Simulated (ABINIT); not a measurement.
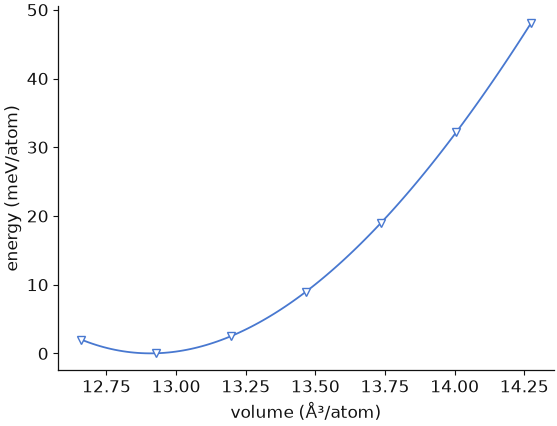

The picture above shows the energy against volume.

Computed with ABINIT 10.8.3: plane-wave DFT, no spin polarisation; energies at scaled volumes of the given cell, shape and fractions fixed, counted from the fit's minimum, third-order Birch-Murnaghan fit. Level: PBEsol.

Q: For which of these solids was it computed?
A. GeCN₂, R-3m (No. 166)
B. Al, Im-3m (No. 229)
C. AlCu, Pm-3m (No. 221)

A: C, AlCu: energy from 0.01 meV/atom to 48.09 meV/atom, V0 12.91 Å³/atom, B0 129 GPa. The others give: Al, energy from 0.15 meV/atom to 36.55 meV/atom, V0 16.66 Å³/atom, B0 73.7 GPa; GeCN₂, energy from 0.02 meV/atom to 35.38 meV/atom, V0 13.41 Å³/atom, B0 137 GPa.

For Al, limits of the calculation: pressures at fixed basis lie under the slope of the energies.

For AlCu, limits of the calculation: pressures at fixed basis lie under the slope of the energies.

For GeCN₂, limits of the calculation: pressures at fixed basis lie under the slope of the energies; shape and atomic fractions are frozen while scaling, which makes layered, chain and framework solids too stiff.

Cost: 3 timed runs behind this (PBEsol equation of state) took 19 s to 25 min of wall time each, on 1 to 4 threads or MPI ranks of Arm Neoverse N1 or Arm Neoverse V2. Launch command of the longest: `mpirun --bind-to none -np 4 abinit run.abi > log 2>&1`. The hosts were shared with other jobs.
